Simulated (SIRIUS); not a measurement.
The calculation's input:

```
{
  "control": {
    "processing_unit": "cpu",
    "std_evp_solver_name": "lapack",
    "gen_evp_solver_name": "lapack",
    "verbosity": 2,
    "print_forces": true,
    "ortho_rf": true,
    "use_second_variation": true,
    "rmt_max": 3.0,
    "num_bands_to_print": 17,
    "save_wf": true
  },
  "parameters": {
    "electronic_structure_method": "full_potential_lapwlo",
    "xc_functionals": ["XC_GGA_X_PBE", "XC_GGA_C_PBE"],
    "core_relativity": "dirac",
    "valence_relativity": "iora",
    "num_fv_states": 17,
    "smearing": "fermi_dirac",
    "smearing_width": 0.0036749322,
    "pw_cutoff": 20,
    "gk_cutoff": 3.67,
    "lmax_apw": 10,
    "lmax_rho": 8,
    "lmax_pot": 8,
    "num_mag_dims": 1,
    "auto_rmt": 0,
    "ngridk": [12, 12, 12],
    "shiftk": [0, 0, 0],
    "num_dft_iter": 80,
    "energy_tol": 1e-07,
    "density_tol": 1e-05,
    "use_symmetry": true
  },
  "settings": {"tol_ne": 1e-10},
  "iterative_solver": {"type": "exact"},
  "mixer": {"type": "anderson", "beta": 0.4, "max_history": 8},
  "unit_cell": {
    "lattice_vectors": [
      [-2.8617067568, 2.8617067568, 2.8617067568],
      [2.8617067568, -2.8617067568, 2.8617067568],
      [2.8617067568, 2.8617067568, -2.8617067568]
    ],
    "atom_types": ["V"],
    "atom_files": {"V": "V.json"},
    "atoms": {"V": [[0.0, 0.0, 0.0, 0.0, 0.0, 2.0]]}
  }
}
```

Command:

```sh
OMP_NUM_THREADS=1 sirius.scf --input=sirius_start.json --output=start.json
OMP_NUM_THREADS=1 sirius.scf --input=sirius.json --output=output.json --task=1
```

Below, planes, directions and counts refer to the conventional cell (a = 3.03 Å, b = 3.03 Å, c = 3.03 Å, α = 90.00°, β = 90.00°, γ = 90.00°).

Space group Im-3m; spin-polarised.

All numbers below come from SIRIUS 7.12.0, Kohn-Sham DFT of a periodic cell, PBE, all-electron FP-LAPW.

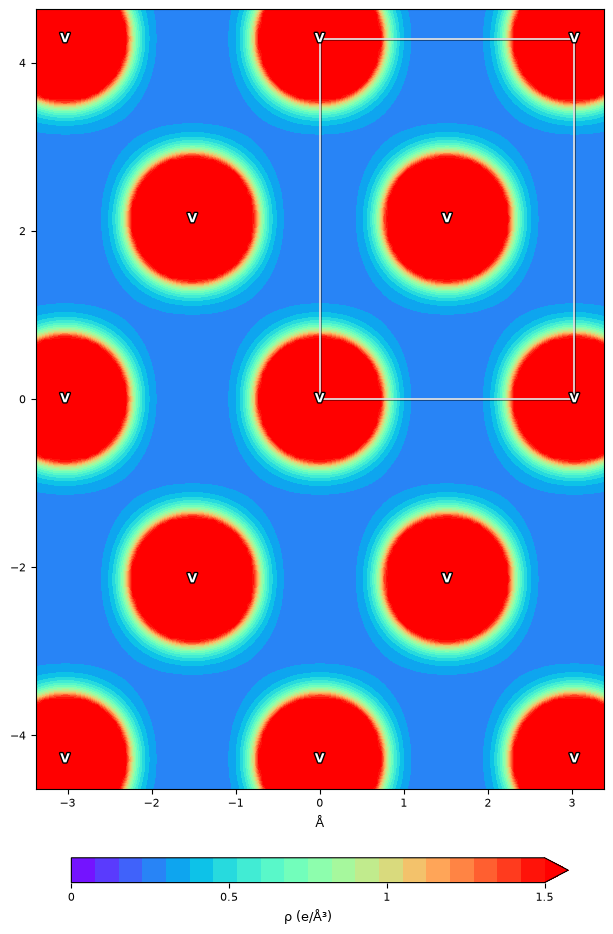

V. Total electron density on the (101) plane of the conventional cell.

**Interpret the plot.**

Atoms in the plane: V. V–V (2.62 Å): ρ is about 0.28 e/Å³ halfway. Between the atoms the lowest density in this plane is 0.23 e/Å³.

Timing: the PBE single point behind this took 28 s of wall time on one thread of Intel Xeon Platinum 8488C (Sapphire Rapids). The host was shared with other jobs, which can slow a run.
